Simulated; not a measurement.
# Which axis? Three views of Ge

Ge in the hexagonal space group P6₃/mmc, a = 3.797 Å and c = 6.249 Å. This is the relaxed structure, by PBEsol.

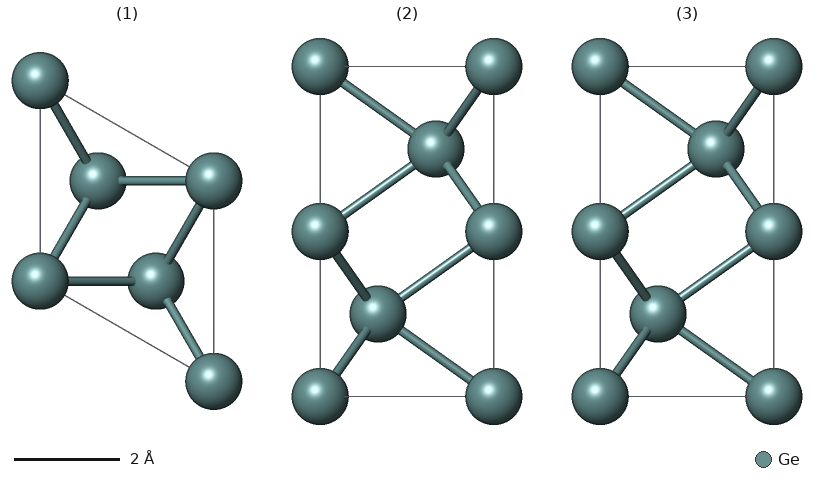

**Which panel looks down c?** Panel (1). Down c the outline of a hexagonal cell is a rhombus with angles of 60° and 120°, 3.80 Å on a side. The other two show rectangles of 3.29 by 6.25 Å, since a and b make an angle of 120° and so one of them is seen foreshortened.

Atoms that lie behind one another merge in such a view: the 14 balls drawn show at 8 places down a, 8 places down b and 6 places down c.

Ge normally takes another structure (Fd3̄m).

The underlying crystal structure is not the ambient form of Ge, or its cell was measured under non-ambient conditions.

Measured cost: 24 s on 8 threads of Intel Xeon at 2.70GHz, shared host (cell relaxation, PBEsol, Ge, 4 atoms, k-mesh 12×12×8, cutoff 420 eV).
